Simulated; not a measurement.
# Neighbours in Cs₂InAgBr₆, shell by shell

Cs₂InAgBr₆ in the cubic space group Fm3̄m, a = 10.724 Å. The picture shows the structure after relaxing cell and atoms with LDA.

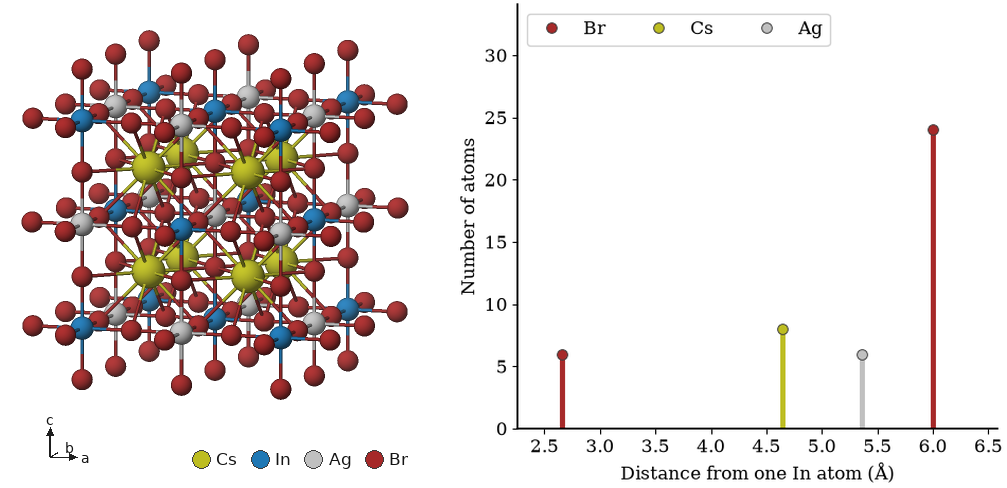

Counting outward from one In, the atoms come in shells: 6 Br at 2.66 Å, 8 Cs at 4.64 Å, 6 Ag at 5.36 Å and 24 Br at 6.00 Å. These are the distances at which a pair distribution function of the crystal peaks.

| distance (Å) | element | atoms |
| --- | --- | --- |
| 2.660 | Br | 6 |
| 4.643 | Cs | 8 |
| 5.362 | Ag | 6 |
| 6.004 | Br | 24 |

The run (cell relaxation, LDA, Cs2InAgBr6, 10 atoms, k-mesh 8×8×8, cutoff 420 eV) took 33 s on 8 threads of Arm Neoverse V2, shared host.
